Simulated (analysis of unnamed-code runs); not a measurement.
# A hopping polaron: electron on Sc in ScF₃

In ScF₃ (R3̄c) one electron was added, which traps itself on a Sc atom with the lattice distorted round it. The picture follows the energy (PBEsol+U, 64 atoms) while all atoms move in a straight line from the structure with the electron on one atom to that with it on another, 4.0 Å away, keeping the lowest state found at each point.

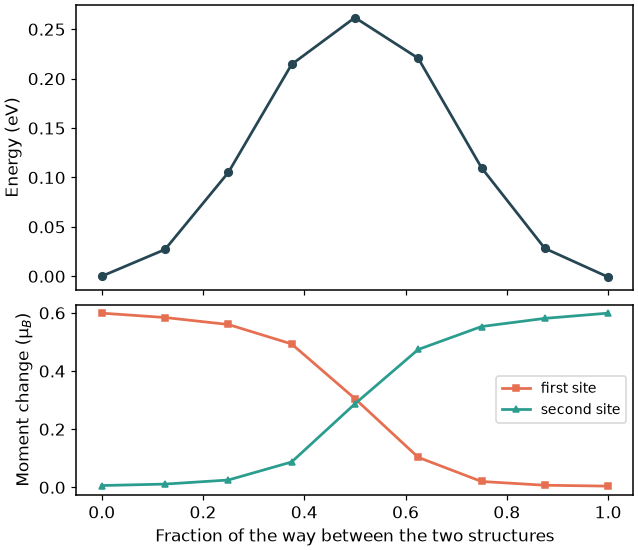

The energy rises to 0.26 eV halfway, and both ends are alike. At the start the electron sits on the first Sc atom, whose moment differs from that in the host by 0.60 μB; at the end it sits on the second. At the top both atoms share it (0.30 and 0.29 μB). The straight line between the structures isn't the lowest path, and only a few of its points were run, so this is a rough figure for the barrier. Both the trapping and the barrier depend on the U that was chosen. Whether ScF₃ takes this structure at room conditions isn't tested here.

Unless a measurement is named, the values are calculated.

Wall times in the study that this comes from, which may hold more runs than are used here (ScF3, 64 atoms, k-mesh 1×1×1, cutoff 420 eV), all on 8 threads of Arm Neoverse V2, shared host:

| run | level | charge | runs | wall time |
| --- | --- | --- | --- | --- |
| relaxation of atoms | PBEsol+U | 0 | 1 | 43 s |
| relaxation of atoms | PBEsol+U, spin-polarised | -1 | 2 | 3.1 to 3.5 min each |
| SCF, from a saved state | PBEsol+U, spin-polarised | -1 | 10 | 19 s to 3.3 min each |
| SCF | PBEsol+U, spin-polarised | -1 | 1 | 30 s |

Each time is that of one step. Some steps read the files of earlier runs, which need not all be listed here.
